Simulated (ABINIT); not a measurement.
## G0W0 calculation, with input and output: MoTe2 (part 1 of 4)

System: MoTe2 (P6₃/mmc, 6 atoms in the cell).
Method: Kohn-Sham DFT of a periodic cell, PBE, PseudoDojo NC SR PBE v0.4.1 standard, G0W0, no spin polarisation (ABINIT 10.8.3).

The structure derives from an entry of the Crystallography Open Database.

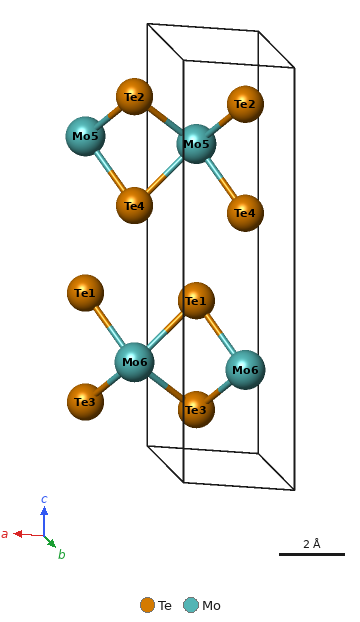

The structure (ball-and-stick view of the cell of the calculation, repeated 2 × 1 × 1, seen at an oblique angle; atoms are numbered from 1 in the order of the input). Near neighbours in the crystal (not all of them lie inside the picture): Te has 3 Mo at 2.72 Å; Mo has 6 Te at 2.72 Å.

The input:
```
ndtset 4

pp_dirpath "./"
pseudos "Te.upf, Mo.upf"

acell 3*1.0 Angstrom
rprim
     3.5182000000     0.0000000000     0.0000000000
    -1.7591000000     3.0468505756     0.0000000000
     0.0000000000     0.0000000000    13.9736000000
ntypat 2
znucl 52 42
natom 6
typat 1 1 1 1 2 2
xred
            2/3            1/3   0.3790000000
            1/3            2/3   0.8790000000
            2/3            1/3   0.1210000000
            1/3            2/3   0.6210000000
            2/3            1/3            3/4
            1/3            2/3            1/4

ecut 35.0

kptopt 1
ngkpt 4 4 1
nshiftk 1
shiftk 0.0 0.0 0.0
istwfk *1

ixc 11

occopt 1

nstep 80
diemac 6.0

iomode 3
prteig 0
prtebands 0

nband1 46
tolvrs1 1.0e-12
prtden1 1
prtwf1 0

iscf2 -2
getden2 1
nband2 360
nbdbuf2 32
tolwfr2 1.0e-12
nstep2 120
prtden2 0

optdriver3 3
getwfk3 2
nband3 328
ecuteps3 4.0
ecutwfn3 21.0
inclvkb3 2
ppmodel3 1

optdriver4 4
getwfk4 2
nband4 328
ecuteps4 4.0
ecutsigx4 35.0
ecutwfn4 35.0
symsigma4 1
getscr4 3
ppmodel4 1
gw_qprange4 0
```

Hardware: 4 threads of Arm Neoverse V2, 24 GiB of memory available, shared host.

Run as:
```bash
mpirun --bind-to none -np 4 abinit run.abi > log 2>&1
```

Log:
```
.Version 10.8.3 of ABINIT
 DATASET    1 : space group P6_3/m m c (#194); Bravais hP (primitive hexag.)
================================================================================
 Values of the parameters that define the memory need for DATASET  1.
     intxc =       0    ionmov =       0      iscf =       7    lmnmax =       6
     lnmax =       6     mgfft =     144  mpssoang =       3    mqgrid =    7033
     natom =       6  nloc_mem =       1    nspden =       1   nspinor =       1
    nsppol =       1      nsym =      24    n1xccc =    2501    ntypat =       2
    occopt =       1   xclevel =       2
       mpw =       10025          nfft =      186624          nkpt =           4
================================================================================
================================================================================

 DATASET    2 : space group P6_3/m m c (#194); Bravais hP (primitive hexag.)
================================================================================
 Values of the parameters that define the memory need for DATASET  2.
     intxc =       0    ionmov =       0      iscf =      -2    lmnmax =       6
     lnmax =       6     mgfft =     144  mpssoang =       3    mqgrid =    7033
     natom =       6  nloc_mem =       1    nspden =       1   nspinor =       1
    nsppol =       1      nsym =      24    n1xccc =    2501    ntypat =       2
    occopt =       1   xclevel =       2
       mpw =       10025          nfft =      186624          nkpt =           4
================================================================================
================================================================================

 DATASET    3 : space group P6_3/m m c (#194); Bravais hP (primitive hexag.)
================================================================================
 Values of the parameters that define the memory need for DATASET  3.
     intxc =       0    ionmov =       0      iscf =       7    lmnmax =       6
     lnmax =       6     mgfft =     120  mpssoang =       3    mqgrid =    5448
     natom =       6  nloc_mem =       1    nspden =       1   nspinor =       1
    nsppol =       1      nsym =      24    n1xccc =    2501    ntypat =       2
    occopt =       1   xclevel =       2
       mpw =        4682          nfft =      108000          nkpt =           4
================================================================================
================================================================================

 DATASET    4 : space group P6_3/m m c (#194); Bravais hP (primitive hexag.)
================================================================================
 Values of the parameters that define the memory need for DATASET  4.
     intxc =       0    ionmov =       0      iscf =       7    lmnmax =       6
     lnmax =       6     mgfft =     144  mpssoang =       3    mqgrid =    7033
     natom =       6  nloc_mem =       1    nspden =       1   nspinor =       1
    nsppol =       1      nsym =      24    n1xccc =    2501    ntypat =       2
    occopt =       1   xclevel =       2
       mpw =       10025          nfft =      186624          nkpt =           4
================================================================================
================================================================================

--------------------------------------------------------------------------------
------------- Echo of variables that govern the present computation ------------
--------------------------------------------------------------------------------
 -outvars: echo values of preprocessed input variables --------
            acell      1.8897261259E+00  1.8897261259E+00  1.8897261259E+00 Bohr
              amu      1.27600000E+02  9.59400000E+01
           diemac      6.00000000E+00
             ecut1     3.50000000E+01 Hartree
             ecut2     3.50000000E+01 Hartree
             ecut3     2.10000000E+01 Hartree
             ecut4     3.50000000E+01 Hartree
          ecuteps1     0.00000000E+00 Hartree
          ecuteps2     0.00000000E+00 Hartree
          ecuteps3     4.00000000E+00 Hartree
          ecuteps4     4.00000000E+00 Hartree
         ecutsigx1     0.00000000E+00 Hartree
         ecutsigx2     0.00000000E+00 Hartree
         ecutsigx3     0.00000000E+00 Hartree
         ecutsigx4     3.50000000E+01 Hartree
          ecutwfn1     0.00000000E+00 Hartree
          ecutwfn2     0.00000000E+00 Hartree
          ecutwfn3     2.10000000E+01 Hartree
          ecutwfn4     3.50000000E+01 Hartree
           getden1          0
           getden2          1
           getden3          0
           getden4          0
           getscr1          0
           getscr2          0
           getscr3          0
           getscr4          3
           getwfk1          0
           getwfk2          0
           getwfk3          2
           getwfk4          2
             iscf1          7
             iscf2         -2
             iscf3          7
             iscf4          7
              ixc          11
           jdtset        1    2    3    4
         kptrlatt        4    0    0      0    4    0      0    0    1
          kptrlen      2.64062770E+01
            natom           6
            nband1         46
            nband2        360
            nband3        328
            nband4        328
           nbdbuf1          0
           nbdbuf2         32
           nbdbuf3          0
           nbdbuf4          0
           ndtset           4
            ngfft1         36      36     144
            ngfft2         36      36     144
            ngfft3         30      30     120
            ngfft4         36      36     144
             nkpt           4
           npweps1          0
           npweps2          0
           npweps3        341
           npweps4        341
          npwsigx1          0
          npwsigx2          0
          npwsigx3          0
          npwsigx4      10025
            nstep1         80
            nstep2        120
            nstep3         80
            nstep4         80
             nsym          24
           ntypat           2
        optdriver1          0
        optdriver2          0
        optdriver3          3
        optdriver4          4
           prtden1          1
           prtden2          0
           prtden3          1
           prtden4          1
        prtebands           0
           prteig           0
            prtwf1          0
            prtwf2          1
            prtwf3          1
            prtwf4          1
            rprim      3.5182000000E+00  0.0000000000E+00  0.0000000000E+00
                      -1.7591000000E+00  3.0468505756E+00  0.0000000000E+00
                       0.0000000000E+00  0.0000000000E+00  1.3973600000E+01
          spgroup         194
           tolvrs1     1.00000000E-12
           tolvrs2     0.00000000E+00
           tolvrs3     0.00000000E+00
           tolvrs4     0.00000000E+00
           tolwfr1     0.00000000E+00
           tolwfr2     1.00000000E-12
           tolwfr3     0.00000000E+00
           tolwfr4     0.00000000E+00
            typat      1  1  1  1  2  2
           xangst      1.7591000000E+00  1.0156168585E+00  5.2959944000E+00
                       9.1568148780E-17  2.0312337171E+00  1.2282794400E+01
                       1.7591000000E+00  1.0156168585E+00  1.6908056000E+00
                       9.1568148780E-17  2.0312337171E+00  8.6776056000E+00
                       1.7591000000E+00  1.0156168585E+00  1.0480200000E+01
                       9.1568148780E-17  2.0312337171E+00  3.4934000000E+00
            xcart      3.3242172281E+00  1.9192377115E+00  1.0007978980E+01
                       1.7303872305E-16  3.8384754230E+00  2.3211117477E+01
                       3.3242172281E+00  1.9192377115E+00  3.1951595162E+00
                       1.7303872305E-16  3.8384754230E+00  1.6398298013E+01
                       3.3242172281E+00  1.9192377115E+00  1.9804707745E+01
                       1.7303872305E-16  3.8384754230E+00  6.6015692482E+00
             xred      6.6666666667E-01  3.3333333333E-01  3.7900000000E-01
                       3.3333333333E-01  6.6666666667E-01  8.7900000000E-01
                       6.6666666667E-01  3.3333333333E-01  1.2100000000E-01
                       3.3333333333E-01  6.6666666667E-01  6.2100000000E-01
                       6.6666666667E-01  3.3333333333E-01  7.5000000000E-01
                       3.3333333333E-01  6.6666666667E-01  2.5000000000E-01
            znucl       52.00000   42.00000

================================================================================

 chkinp: Checking input parameters for consistency, jdtset=   1.

 chkinp: Checking input parameters for consistency, jdtset=   2.

 chkinp: Checking input parameters for consistency, jdtset=   3.

 chkinp: Checking input parameters for consistency, jdtset=   4.

================================================================================
== DATASET  1 ==================================================================

--- !DatasetInfo
iteration_state: {dtset: 1, }
dimensions: {natom: 6, nkpt: 4, mband: 46, nsppol: 1, nspinor: 1, nspden: 1, mpw: 10025, }
cutoff_energies: {ecut:  35.0, pawecutdg:  -1.0, }
electrons: {nelect:   9.20000000E+01, charge:   0.00000000E+00, occopt:   1.00000000E+00, tsmear:   1.00000000E-02, }
meta: {optdriver: 0, ionmov: 0, optcell: 0, iscf: 7, paral_kgb: 0, }
...

 Exchange-correlation functional for the present dataset will be:
  GGA: Perdew-Burke-Ernzerhof functional - ixc=11
  J.P.Perdew, K.Burke, M.Ernzerhof, PRL 77, 3865 (1996)

 Real(R)+Recip(G) space primitive vectors, cartesian coordinates (Bohr,Bohr^-1):
 R(1)=  6.6484345  0.0000000  0.0000000  G(1)=  0.1504113  0.0868400  0.0000000
 R(2)= -3.3242172  5.7577131  0.0000000  G(2)=  0.0000000  0.1736801  0.0000000
 R(3)=  0.0000000  0.0000000 26.4062770  G(3)=  0.0000000  0.0000000  0.0378698
 Unit cell volume ucvol=  1.0108264E+03 bohr^3
 Angles (23,13,12)=  9.00000000E+01  9.00000000E+01  1.20000000E+02 degrees

 getcut: wavevector=  0.0000  0.0000  0.0000  ngfft=  36  36 144
         ecut(hartree)=     35.000   => boxcut(ratio)=   2.03322

--- Pseudopotential description ------------------------------------------------
- pspini: atom type   1  psp file is ./Te.upf
  52.00000  16.00000  171031                  znucl, zion, pspdat
12 -101130 2 -1 1294                          pspcod,pspxc,lmax,lloc,mmax
     nproj     2     2     2

- pspini: atom type   2  psp file is ./Mo.upf
  42.00000  14.00000  171031                  znucl, zion, pspdat
12 -101130 2 -1 1640                          pspcod,pspxc,lmax,lloc,mmax
     nproj     2     2     2

   1.64512445E+04                                ecore*ucvol(ha*bohr**3)
--------------------------------------------------------------------------------

================================================================================

--- !BeginCycle
iteration_state: {dtset: 1, }
solver: {iscf: 7, nstep: 80, nline: 4, wfoptalg: 0, }
tolerances: {tolvrs: 1.00E-12, }
...

     iter   Etot(hartree)      deltaE(h)  residm     vres2
 ETOT  1  -558.00199896100    -5.580E+02 5.389E-01 5.216E+03
 ETOT  2  -552.99459598560     5.007E+00 3.488E-02 8.806E+04
 ETOT  3  -559.45136401935    -6.457E+00 1.458E-02 6.668E+03
 ETOT  4  -559.99425217262    -5.429E-01 4.202E-02 5.435E+02
 ETOT  5  -560.03588270387    -4.163E-02 2.146E-03 1.048E+02
 ETOT  6  -560.04349213960    -7.609E-03 9.968E-04 4.627E+00
 ETOT  7  -560.04413731265    -6.452E-04 9.419E-05 3.416E+00
 ETOT  8  -560.04451473833    -3.774E-04 6.253E-05 7.564E-02
 ETOT  9  -560.04454041039    -2.567E-05 9.206E-06 1.833E-01
 ETOT 10  -560.04455945000    -1.904E-05 6.530E-06 6.588E-04
 ETOT 11  -560.04456188964    -2.440E-06 1.208E-06 2.408E-03
 ETOT 12  -560.04456287801    -9.884E-07 8.552E-07 1.866E-06
 ETOT 13  -560.04456316901    -2.910E-07 1.702E-07 7.171E-05
 ETOT 14  -560.04456327962    -1.106E-07 1.188E-07 1.508E-06
 ETOT 15  -560.04456331809    -3.847E-08 2.438E-08 6.718E-06
 ETOT 16  -560.04456333291    -1.482E-08 1.679E-08 3.824E-08
 ETOT 17  -560.04456333826    -5.351E-09 3.560E-09 9.091E-07
 ETOT 18  -560.04456334037    -2.107E-09 2.418E-09 2.418E-09
 ETOT 19  -560.04456334115    -7.769E-10 5.210E-10 3.374E-08
 ETOT 20  -560.04456334145    -3.029E-10 3.580E-10 8.672E-10
 ETOT 21  -560.04456334157    -1.170E-10 7.706E-11 1.659E-09
 ETOT 22  -560.04456334163    -6.355E-11 5.313E-11 5.918E-10
 ETOT 23  -560.04456334161     1.683E-11 1.150E-11 3.272E-10
 ETOT 24  -560.04456334164    -2.603E-11 7.858E-12 1.912E-09
 ETOT 25  -560.04456334164     7.958E-13 1.743E-12 1.452E-10
 ETOT 26  -560.04456334163     9.891E-12 1.175E-12 1.082E-10
 ETOT 27  -560.04456334164    -9.777E-12 2.647E-13 4.184E-12
 ETOT 28  -560.04456334168    -3.990E-11 1.788E-13 3.519E-11
 ETOT 29  -560.04456334165     3.024E-11 4.005E-14 1.335E-11
 ETOT 30  -560.04456334164     8.185E-12 2.709E-14 7.201E-12
 ETOT 31  -560.04456334163     1.137E-11 6.067E-15 7.225E-13

 At SCF step   31       vres2   =  7.22E-13 < tolvrs=  1.00E-12 =>converged.

 Cartesian components of stress tensor (hartree/bohr^3)
  sigma(1 1)= -8.67878993E-05  sigma(3 2)=  0.00000000E+00
  sigma(2 2)= -8.67878993E-05  sigma(3 1)=  0.00000000E+00
  sigma(3 3)= -1.30512380E-04  sigma(2 1)=  0.00000000E+00
```

The ABINIT run behind this (6 atoms in its input) needed 6.5 min on 4 MPI ranks of Arm Neoverse V2. The machine was shared, so the time is rough.
